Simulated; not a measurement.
# Li interstitial in LiF: how the atoms around it move

A Li interstitial in LiF, a crystal with space group Fm3̄m: neutral, in a supercell of 55 atoms whose total spin moment was set to 1 μB. The atoms were relaxed with PBEsol.

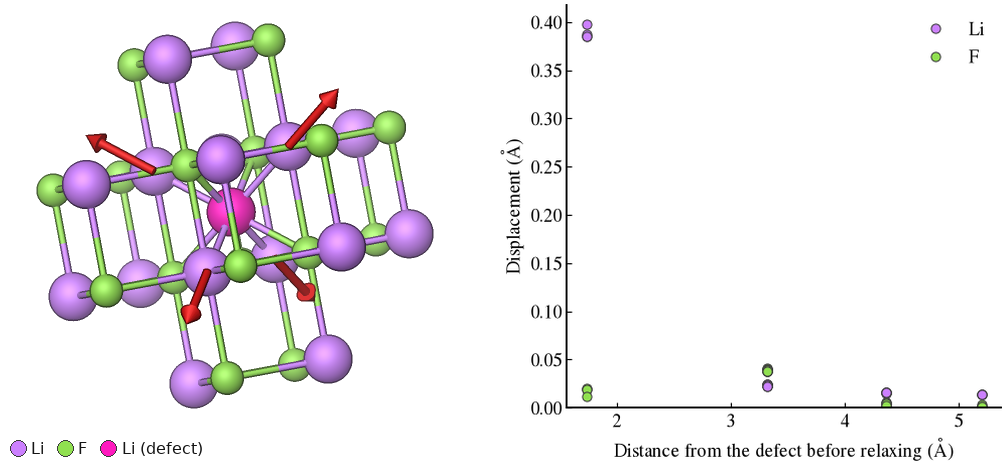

Left: the surroundings of the defect before relaxing, with arrows 4 times as long as the displacements. Right: how far each other atom moves.

The nearest neighbours of the Li atom are four F and four Li. Their distance from it grows from 1.73 to 1.94 Å on average. They don't all do so alike: afterwards they lie between 1.75 and 2.13 Å away. The largest displacement of another atom is 0.40 Å; beyond 4.2 Å, half the shortest distance between a defect and its periodic image, no atom moves by more than 0.02 Å.

Run time: 35 s on 4 threads of Intel Xeon Platinum 8375C at 2.90GHz (Ice Lake), shared host (relaxation of atoms, PBEsol, spin-polarised, Li28F27, 55 atoms, k-mesh 1×1×1, cutoff 420 eV).
